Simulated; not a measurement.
**Band gap of InAs (F-43m) from density functionals to GW**

Wanted: a ladder of band gaps for InAs (F-43m), from density functionals to G0W0.

Calculated with an electronic-structure code; density functionals, hybrids and G0W0, plane waves, PAW.

The database entry behind the starting cell differs from later determinations by our own check (about 0.4 % short), so it need not match the best structure at ambient conditions.

## (1) Set-up

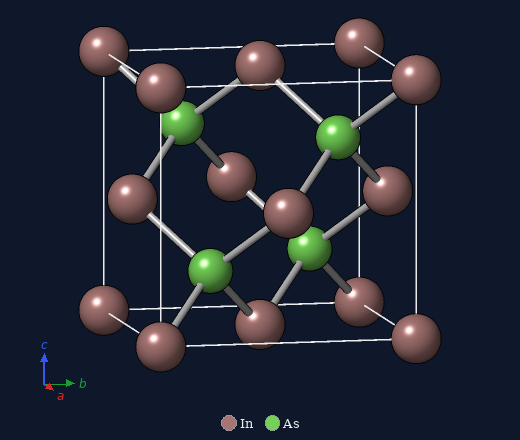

The cell as given, slightly off an axis (indium brown, arsenic green). This picture shows the conventional cell, with its axes. Bonds to atoms that aren't drawn are left out. Some periodic images of atoms are drawn too.

The cell and positions come from the Crystallography Open Database and are kept as given unless a step says otherwise.

The logs state that the PAW files were generated under PBE.

## (2) r2SCAN on the 6×6×6 mesh

Levels along a band path and on the mesh show where this functional puts the band edges.

This step: DFT, r2SCAN, plane waves, PAW; PAW set soft_1.

input.yaml

```yaml
crystal:
  lattice:
    - [0.0, 3.018, 3.018]
    - [3.018, 0.0, 3.018]
    - [3.018, 3.018, 0.0]
  atoms:
    - { symbol: In, position: [0.0, 0.0, 0.0] }
    - { symbol: As, position: [0.25, 0.25, 0.25] }
kpoints:
  mp_grid: { grid: [6, 6, 6] }
  band_path:
    path:
      - [[0.0, 0.0, 0.0], [-0.5, -0.5, 0.0], [-0.375, -0.375, 0.25]]
      - [[-0.375, 0.0, 0.375], [0.0, 0.0, 0.0], [0.0, 0.0, 0.5], [-0.5, -0.25, 0.25], [-0.5, -0.5, 0.0]]
    npoints: 10
hamiltonian:
  xc: r2scan
  pseudopotentials: { kind: paw, paw: { folder: soft_1 } }
scf:
  occupations: { method: fermi_dirac, width: 0.02 }
  n_extra_bands: 4
output:
  eigenvalues: true
  write_density: true
  write_potential: true
  elf: true
  volumetric_format: npy
```

The run is started by

```console
> dft run input.yaml --threads 3 --pin off --max-ram 92160MiB --backend cuda --events-out ev --progress --plain --runs-dir out --devices 1 --max-vram 13GiB
```

Numbers of over 12 decimals in the logs are rounded to 6 here.

Log:

```text
scf.n_extra_bands = 4 over 14 filled bands (N_el = 28.0): the run solves 18 bands
GPUs: using 1 of 1 available (devices: 1).
Engine: dft, x86_64-unknown-linux-gnu
Pseudopotentials: kind: paw
Pseudopotential: In, paw, valence charge 13, recommended cutoff 500 eV (meta_gga), soft_1/In.paw
Pseudopotential: As, paw, valence charge 15, recommended cutoff 500 eV (meta_gga), soft_1/As.paw
Functional definition: r2SCAN
  parameter k0 = 0.174
  parameter k1 = 0.065
  parameter a1 = 4.9479
  exchange = r2scan_x(k0 = k0, k1 = k1, a1 = a1)
  correlation = r2scan_c
device memory: the entry about to start is reckoned to put 1.1 GiB on a device that reports 41.1 GiB free (of which the cap on the GPU budget leaves the run 13.0 GiB)
GPU FFT provider: cuFFT
GPU libraries: cuBLAS 13.8.2, cuFFT 12.4.0, cuSOLVER 12.3.4
Crystal: 2 atoms, lattice volume = 54.978 Å³
Basis set: ecut = 500 eV, 1411 PW (Γ), exchange–correlation on 128×128×128 points (64 copies of the dense FFT grid, shifted against one another)
Bands: 18, of which v1, the nominal top of the filled ones, is band 14 counted from 1 (13 counted from 0)
Symmetry: 24 space group operations
Space group: F-43m (ITA 216), of the structure as read, at distance tolerance 3.8e-5 Å
k-points: 16 of 216 (time reversal used)
Non-local potential: In, projectors of the file, l = 0: 2, l = 1: 2, l = 2: 2, l = 3: 1
Non-local potential: As, projectors of the file, l = 0: 2, l = 1: 2, l = 2: 3, l = 3: 1
PAW form: soft (Blöchl's): semilocal exchange-correlation on the pseudo side does not see the compensation charge
PAW frozen core: In, regenerated for the run's functional (the file was generated under x = pbe(κ = 0.804, μ = 0.219515), c = pbe(β = 0.066725))
PAW frozen core: As, regenerated for the run's functional (the file was generated under x = pbe(κ = 0.804, μ = 0.219515), c = pbe(β = 0.066725))
PAW one-centre angular grid: In, 590 points (default); XC on 160 Gauss nodes
PAW one-centre angular grid: As, 590 points (default); XC on 160 Gauss nodes
Initial density: superposition of atomic densities (chi_scale 0.1, normalization cell, long waves kept (reshape's long-wave potential 0.00 eV rms))
Initial wavefunctions: pseudopotential atomic-orbital guess
GPU buffer pool allocated for 32768 grid points (all kernels)
GPU transforms: local potential: pruned to the plane-wave sphere, on 30×32×32; band sums: pruned to the plane-wave sphere, on 32×32×32
Functional: x = r2scan, c = r2scan; τ floored in thin density (d = 2e-4 eV/Å³)
iter 1 solved again at ethr=1.73e-3 eV; its pass at ethr=3.10e-3 eV (dr2=4.86e-1 eV) is discarded
SCF iter   1: F=—  HF=-10477.209345 eV  |F-HF|=—  |Δ(HF+E_count)|=         —  Δρ=3.31e-2  dr2=4.90e-1  dr2_τ=1.25e-2  ethr=1.73e-3  ⟨swp⟩=1.0  Hψ=1885  notcnv=0
preconditioner: auto → none  [insulator: Δε(μ)=0.209 eV  Ē_g=15.610 eV  σ=0.020 eV  W_gap=0.99  n_scr=14 (ndim 8)  ℏωp=21.2 eV  f_vac=0.007  D(μ)=0.01/eV (n_scr^D=0)  ε∞_Penn≈2.9]
SCF iter   2: F=—  HF=-10477.212728 eV  |F-HF|=—  |Δ(HF+E_count)|=   3.38e-3  Δρ=1.55e-2  dr2=8.84e-2  dr2_τ=1.11e-3  ethr=1.73e-3  ⟨swp⟩=2.1  Hψ=392  notcnv=0
SCF iter   3: F=—  HF=-10477.222303 eV  |F-HF|=—  |Δ(HF+E_count)|=   9.58e-3  Δρ=2.61e-3  dr2=5.92e-3  dr2_τ=1.57e-4  ethr=3.16e-4  ⟨swp⟩=2.4  Hψ=700  notcnv=0
SCF iter   4: F=—  HF=-10477.219496 eV  |F-HF|=—  |Δ(HF+E_count)|=   2.81e-3  Δρ=8.10e-4  dr2=2.19e-4  dr2_τ=6.62e-6  ethr=2.12e-5  ⟨swp⟩=2.9  Hψ=610  notcnv=0
SCF iter   5: F=—  HF=-10477.219581 eV  |F-HF|=—  |Δ(HF+E_count)|=   8.48e-5  Δρ=2.29e-4  dr2=1.00e-5  dr2_τ=3.84e-7  ethr=7.82e-7  ⟨swp⟩=2.0  Hψ=450  notcnv=0
SCF iter   6: F=—  HF=-10477.219585 eV  |F-HF|=—  |Δ(HF+E_count)|=   3.77e-6  Δρ=7.16e-5  dr2=1.13e-6  dr2_τ=3.66e-8  ethr=3.58e-8  ⟨swp⟩=2.0  Hψ=512  notcnv=0
SCF iter   7: F=-10477.219585 eV  HF=-10477.219585 eV  |F-HF|=3.63e-9  |Δ(HF+E_count)|=   5.35e-7  Δρ=3.23e-6  dr2=6.30e-9  dr2_τ=1.33e-10  ethr=3.57e-10  ⟨swp⟩=2.9  Hψ=1299  notcnv=0
SCF 1 converged in 7 iterations: F = -10477.219585 eV  dr2 = 6.30e-9
[...]
device memory: the entry about to start is reckoned to put 1.5 GiB on a device that reports 38.9 GiB free (of which the cap on the GPU budget leaves the run 13.0 GiB)
NSCF: frozen V_eff on 62 k-points, pencils in batches of 32, up to order 80
SCF converged after 7 iterations
Free energy (F): -10477.219585 eV
Harris-Foulkes:  -10477.219585 eV  (|F-HF|=3.63e-9)
Internal energy: -10477.219580 eV  (E = F + TS)
E sigma→0 (E₀):  -10477.219583 eV
Entropy (-TS):   -0.000005 eV (-0.003 meV/atom)
Fermi energy:    7.671386 eV
--- Per-component energies (eV) ---
  E_band       = -333.440480
  E_kinetic    = 317.030316
  E_local      = -3472.620417  (includes V_loc(G=0)·N_el)
  E_nonlocal   = -65.637225
  E_hartree    = 1731.191909
  E_xc         = -197.829785
  E_vxc        = -173.149549  (∫ρ·V_xc dr)
  E_paw        = -6261.063057  (= ΣΔE_a)
  E_vpaw       = -412.082216  (= ΣTr[D̂ρ^β])
  E_aug_tail   = -0.000058  (compensation charges beyond the density's cutoff)
  E_vtau       = 10.638539  (kinetic-family band-sum trace: ∫τ·v_τ [+ j·A + Jᵃ·Aᵃ] dr)
  E_ewald      = -2527.799418
  E_core_change = -0.491845  (= ΣΔE_core)
  E_smearing   = -0.000005  (= −TS)
  E_closure    = 0.000000  (closes the sum)
  Σ components = -10477.219585   (vs F -10477.219585, Δ=0.00e0)
--- Band table (eV; the first three rows and the last of 16) ---
  k-point 0: bands = [... 10 lower, -4.8078, 7.5224, 7.5224, 7.5224, 7.7984, 11.8032, 11.8032, 11.8032]
  k-point 1: bands = [... 10 lower, -4.5075, 5.0759, 7.2007, 7.2007, 9.1444, 12.2407, 12.2631, 12.2631]
  k-point 2: bands = [... 10 lower, -3.7628, 2.7072, 6.7037, 6.7037, 9.0167, 12.6282, 12.6282, 14.1479]
  k-point 15: bands = [... 10 lower, -2.6355, 1.6780, 4.6154, 4.6837, 10.9264, 11.3197, 14.4847, 15.0197]
```

Elapsed: 7.8 s, on 1 × NVIDIA H100 80GB HBM3 (shared by 6 runs) with 3 threads of AMD EPYC 7R13 (Zen 3), shared host; peak memory 0.99 GiB.

This step gave:

| Quantity | Value |
| --- | --- |
| filled bands | 14 |
| gap | 0.2759 eV |
| valence top at | Γ |
| conduction bottom at | Γ |
| least direct gap | 0.2759 eV |

Over mesh and path the gap is 0.276 eV, direct, at k = Γ.

## (3) r2SCAN+SOC on the 6×6×6 mesh

This run has two-component orbitals with spin-orbit coupling.

This step: DFT, r2SCAN with spin-orbit coupling, plane waves, PAW; PAW set soft_1.

input.yaml

```yaml
crystal:
  lattice:
    - [0.0, 3.018, 3.018]
    - [3.018, 0.0, 3.018]
    - [3.018, 3.018, 0.0]
  atoms:
    - { symbol: In, position: [0.0, 0.0, 0.0] }
    - { symbol: As, position: [0.25, 0.25, 0.25] }
kpoints:
  mp_grid: { grid: [6, 6, 6] }
  band_path:
    path:
      - [0.0, 0.0, 0.0]
      - [-0.5, -0.5, 0.0]
      - [-0.375, -0.375, 0.25]
      - [-0.375, 0.0, 0.375]
      - [0.0, 0.0, 0.5]
      - [-0.5, -0.25, 0.25]
    npoints: 1
hamiltonian:
  xc: r2scan
  pseudopotentials: { kind: paw_fr, paw: { folder: soft_1 } }
scf:
  occupations: { method: fermi_dirac, width: 0.02 }
  n_extra_bands: 8
magnetization:
  noncollinear: true
  spin_orbit: true
output:
  eigenvalues: true
```

Log:

```text
[...]
GPUs: using 1 of 1 available (devices: 1).
[...]
non-collinear run that drives no moment, with spin-orbit: no starting moment large enough to seed its density (crystal.atoms[].spin), no starting occupations that ask for one, no magnetisation constraint and no magnetic field, so the semilocal B_xc is pinned to zero
[...]
GPU FFT provider: cuFFT
GPU libraries: cuBLAS 13.8.2, cuFFT 12.4.0, cuSOLVER 12.3.4
Crystal: 2 atoms, lattice volume = 54.978 Å³
Basis set: ecut = 500 eV, 1411 PW (Γ), exchange–correlation on 128×128×128 points (64 copies of the dense FFT grid, shifted against one another)
Bands: 36, of which v1, the nominal top of the filled ones, is band 28 counted from 1 (27 counted from 0)
Symmetry: 24 space group operations + 24 with time reversal
[...]
k-points: 16 of 216 (time reversal used)
[...]
NSCF: frozen V_eff on 6 k-points
SCF converged after 7 iterations
Magnetization: |M| = 0.0000 μB,  M = (+0.0000, +0.0000, +0.0000) μB
Absolute magnetization: 0.0000 μB (∫|m|)
  site 0: m = (+0.0000, +0.0000, +0.0000) μB, |m| = 0.0000 μB  (R = 1.08 Å)
  site 1: m = (+0.0000, +0.0000, +0.0000) μB, |m| = 0.0000 μB  (R = 1.08 Å)
Free energy (F): -10464.592043 eV
[...]
Internal energy: -10464.592004 eV  (E = F + TS)
E sigma→0 (E₀):  -10464.592023 eV
Entropy (-TS):   -0.000039 eV (-0.019 meV/atom)
Fermi energy:    7.723236 eV
[...]
--- Band table (eV; the first three rows and the last of 16) ---
  k-point 0: bands = [... 24 lower, 7.6311, 7.6311, 7.6311, 7.6311, 7.8013, 7.8013, 11.4847, 11.4847, ... 4 higher]
  k-point 1: bands = [... 24 lower, 7.0793, 7.0793, 7.3062, 7.3180, 9.1406, 9.1406, 12.0401, 12.0401, ... 4 higher]
  k-point 2: bands = [... 24 lower, 6.5761, 6.5761, 6.8135, 6.8236, 9.0137, 9.0137, 12.5079, 12.5079, ... 4 higher]
  k-point 15: bands = [... 24 lower, 4.5661, 4.6186, 4.6515, 4.7360, 10.8824, 10.9603, 11.2743, 11.3628, ... 4 higher]
```

Elapsed: 7.5 s, on 1 × NVIDIA H100 80GB HBM3 (shared by 6 runs) with 3 threads; peak memory 1.1 GiB; 7.8 s of CPU time.

Numbers from this step:

```
gap                  : 0.1702 eV
valence top at       : Γ
conduction bottom at : Γ
least direct gap     : 0.1702 eV
```

Over mesh and listed points the gap is 0.170 eV, direct, at k = Γ. r2SCAN+SOC against r2SCAN: 0.170 − 0.276 = −0.106 eV, with the same mesh, set of files (read in its fully relativistic form for the spin-orbit run) and cutoff, and both edges at the same k points. The spin-orbit run sees mesh and listed points alone, so its gap is an upper bound: the coupling can move an edge off these points, the more so as this crystal has no centre of inversion, and the change over the zone, its sign included where it is small, is not known.

## (4) HSE06 on the 4×4×4 mesh

HSE06 mixes in a quarter of exact exchange at short range.

This step: DFT, HSE06, plane waves, PAW; PAW set soft_1.

input.yaml, the sections that differ from step 3:

```yaml
kpoints:
  mp_grid: { grid: [4, 4, 4] }
  band_path:
    path:
      - [0.0, 0.0, 0.0]
      - [-0.5, -0.5, 0.0]
      - [-0.375, -0.375, 0.25]
      - [-0.375, 0.0, 0.375]
      - [0.0, 0.0, 0.5]
      - [-0.5, -0.25, 0.25]
    npoints: 1
hamiltonian:
  xc: hse06
  pseudopotentials: { kind: paw, paw: { folder: soft_1 } }
scf:
  occupations: { method: fixed }
  n_extra_bands: 4
# crystal, output: as in step 3
# magnetization: removed
```

Log:

```text
[...]
GPUs: using 1 of 1 available (devices: 1).
[...]
davidson cushion auto → on  (no smearing: the cushion is to keep the highest requested band from converging to the state above it; pin scf.eigensolver.cushion to override)
[...]
GPU FFT provider: cuFFT
GPU libraries: cuBLAS 13.8.2, cuFFT 12.4.0, cuSOLVER 12.3.4
Crystal: 2 atoms, lattice volume = 54.978 Å³
Basis set: ecut = 420 eV, 1067 PW (Γ)
[...]
E sigma→0 (E₀):  -10459.606501 eV
Fermi energy:    7.373589 eV
[...]
--- Band table (eV; the first three rows and the last of 8) ---
  k-point 0: bands = [... 10 lower, -5.6602, 7.3736, 7.3736, 7.3736, 7.9877, 12.0431, 12.0431, 12.0431]
  k-point 1: bands = [... 10 lower, -4.9967, 3.4617, 6.7550, 6.7550, 9.3712, 12.8076, 12.8076, 13.4242]
  k-point 2: bands = [... 10 lower, -4.0278, 1.0908, 6.2922, 6.2922, 9.0614, 12.8316, 12.8316, 15.0907]
  k-point 7: bands = [... 10 lower, -3.3581, 1.1997, 4.1473, 4.2594, 12.3660, 12.5533, 13.2806, 14.2274]
[key lines of the parts left out:]
Free energy (F): -10459.606501 eV
```

The job ended after 12 s (1 × NVIDIA H100 80GB HBM3 (shared by 6 runs) with 3 threads; peak memory 1.1 GiB; 14 s of CPU time).

This step gave:

```
gap                     : 0.6141 eV
valence top at          : Γ
conduction bottom at    : Γ
least direct gap        : 0.6141 eV
exact-exchange fraction : 0.25
```

Over mesh and listed points the gap is 0.614 eV, direct, at k = Γ. HSE06 against r2SCAN: 0.614 − 0.276 = +0.338 eV. The runs also differ in mesh (6×6×6 and 4×4×4), plane-wave cutoff (500 eV and 420 eV) and occupations, so how much of this comes from the functional alone is not known. The program's warnings for this run: little group invariance lost.

## (5) HSE06+SOC on the 4×4×4 mesh

This step: DFT, HSE06 with spin-orbit coupling, plane waves, PAW; PAW set soft_1.

input.yaml, the sections that differ from step 4:

```yaml
hamiltonian:
  xc: hse06
  pseudopotentials: { kind: paw_fr, paw: { folder: soft_1 } }
scf:
  occupations: { method: fermi_dirac, width: 0.02 }
  n_extra_bands: 8
magnetization:
  noncollinear: true
  spin_orbit: true
output:
  eigenvalues: true
  write_density: true
  write_potential: true
  elf: true
  volumetric_format: npy
# crystal, kpoints: as in step 4
```

Log:

```text
[...]
GPUs: using 1 of 1 available (devices: 1).
[...]
GPU FFT provider: cuFFT
GPU libraries: cuBLAS 13.8.2, cuFFT 12.4.0, cuSOLVER 12.3.4
Crystal: 2 atoms, lattice volume = 54.978 Å³
Basis set: ecut = 420 eV, 1067 PW (Γ)
Bands: 36, of which v1, the nominal top of the filled ones, is band 28 counted from 1 (27 counted from 0)
Symmetry: 24 space group operations + 24 with time reversal
[...]
--- Band table (eV; the first three rows and the last of 8) ---
  k-point 0: bands = [... 24 lower, 7.4989, 7.4989, 7.4989, 7.4989, 7.9893, 7.9893, 11.7191, 11.7191, ... 4 higher]
  k-point 1: bands = [... 24 lower, 6.6147, 6.6147, 6.8786, 6.8911, 9.3660, 9.3660, 12.6609, 12.6609, ... 4 higher]
  k-point 2: bands = [... 24 lower, 6.1471, 6.1471, 6.4252, 6.4252, 9.0596, 9.0596, 12.7378, 12.7378, ... 4 higher]
  k-point 7: bands = [... 24 lower, 4.0850, 4.1805, 4.1985, 4.3260, 12.3276, 12.3685, 12.5126, 12.6277, ... 4 higher]
[key lines of the parts left out:]
Magnetization: |M| = 0.0000 μB,  M = (+0.0000, +0.0000, +0.0000) μB
Free energy (F): -10456.933508 eV
Fermi energy:    7.751071 eV
```

It took 31 s on 1 × NVIDIA H100 80GB HBM3 (shared by 6 runs) with 3 threads; peak memory 1.4 GiB.

This step gave:

* gap: 0.4905 eV
* valence top at: Γ
* conduction bottom at: Γ
* least direct gap: 0.4905 eV
* exact-exchange fraction: 0.25

Over mesh and listed points the gap is 0.490 eV, direct, at k = Γ. HSE06+SOC against HSE06: 0.490 − 0.614 = −0.124 eV, with the same mesh, set of files (read in its fully relativistic form for the spin-orbit run) and cutoff, and both edges at the same k points. The spin-orbit run sees mesh and listed points alone, so its gap is an upper bound: the coupling can move an edge off these points, the more so as this crystal has no centre of inversion, and the change over the zone, its sign included where it is small, is not known.

## (6) G0W0@r2SCAN, 8×8×8 mesh, 493 empty bands, screening to 250 eV, hard PAW files

G0W0 replaces the xc potential by a self-energy built once from the orbitals of the start. Levels are corrected in the window of bands that the input names, at points of the mesh.

This step: G0W0 on r2SCAN, plane waves, PAW.

input.yaml

```yaml
crystal:
  lattice:
    - [0.0, 3.018, 3.018]
    - [3.018, 0.0, 3.018]
    - [3.018, 3.018, 0.0]
  atoms:
    - { symbol: In, position: [0.0, 0.0, 0.0] }
    - { symbol: As, position: [0.25, 0.25, 0.25] }
kpoints:
  mp_grid: { grid: [8, 8, 8] }
hamiltonian:
  xc: r2scan
  pseudopotentials: { kind: paw, source: dft }
scf:
  occupations: { method: fixed }
gw:
  n_empty_bands: 493
  ecut_chi: 250
  qp_bands: [v2, c2]
  qp_kpoints: band_edges
  screening: { model: contour_deformation }
```

Log:

```text
GPUs: using 1 of 1 available (devices: 1).
[...]
GPU FFT provider: cuFFT
GPU libraries: cuBLAS 13.8.2, cuFFT 12.4.0, cuSOLVER 12.3.4
Crystal: 2 atoms, lattice volume = 54.978 Å³
Basis set: ecut = 870 eV, 3143 PW (Γ), exchange–correlation on 180×180×180 points (64 copies of the dense FFT grid, shifted against one another)
Bands: 22, of which v1, the nominal top of the filled ones, is band 18 counted from 1 (17 counted from 0)
[...]
1    20     13.0392    -7.7434    -4.2513   -11.8607  0.7338    12.9066    12.9052  root
[...]
28    17      5.5335   -15.1008     2.0862   -12.5937  0.6924     5.0822     5.1125  root
    28    18      5.6329   -14.5273     1.9397   -12.1620  0.6975     5.1756     5.2073  root
    28    19     13.1850    -6.9443    -4.2225   -10.9844  0.7287    13.0050    13.0025  root
    28    20     13.2172    -9.4693    -4.8520   -14.3083  0.7058    13.2043    13.2042  root
[key lines of the parts left out:]
SCF converged after 7 iterations
Free energy (F): -13846.271649 eV
Fermi energy:    8.588113 eV
```

Elapsed: 5.9 min, on 1 × NVIDIA H100 80GB HBM3 (shared by 6 runs) with 3 threads; peak memory 4 GiB.

This step gave:

```
bands summed                                    : 511
RPA ε∞ on this mesh (eigenvalues)               : 77.06, 77.06, 77.06
plane waves in the screening matrix             : 531
G0W0 gap over the corrected points              : 0.4777 eV
k of the valence top                            : 0, 0, 0
k of the conduction bottom                      : 0, 0, 0
starting gap on the mesh                        : 0.2817 eV
Z at the valence top                            : 0.7356
Z at the conduction bottom                      : 0.7552
least direct G0W0 gap over the corrected points : 0.4777 eV
```

Over 13 of 29 irreducible mesh points the G0W0 gap is 0.478 eV, direct, at k = Γ. The r2SCAN gap of this run on the mesh is 0.282 eV. The two states that bound the G0W0 gap lie that far apart at the start, so the correction of the gap is 0.478 − 0.282 = +0.196 eV.

(Continued in part 2 of 2.)

[Paths, hosts, dates, memory and timing lines, banners, echoed tables and standing remarks are left out of the program output.]

[Logs are printed without paths, hosts, clocks, repeated set-up lines and the standing remarks that a program may print on its own settings, such as how far it seeks lower states.]

[Runs of the session that timed out or met a known fault of the program may be left out.]

[Cells called generated may have been cut or substituted from an entry of the Crystallography Open Database or the Materials Project.]

[Hosts, paths, dates, database ids (printed as entryN), source tags and the programs' standing remarks are cut or masked in the printed files.]

[Where an RPA ε∞ is given, it is that of the G0W0 mesh and is not shown converged in it. Names of k-points follow the symmetry that the program found, which can be lower than the space group named. Band edges on a path are those of the sampled points; other points can move an edge, and change direct to indirect where valleys lie close.]

[Hybrid gaps are those of their k-mesh and are not shown converged in it.]
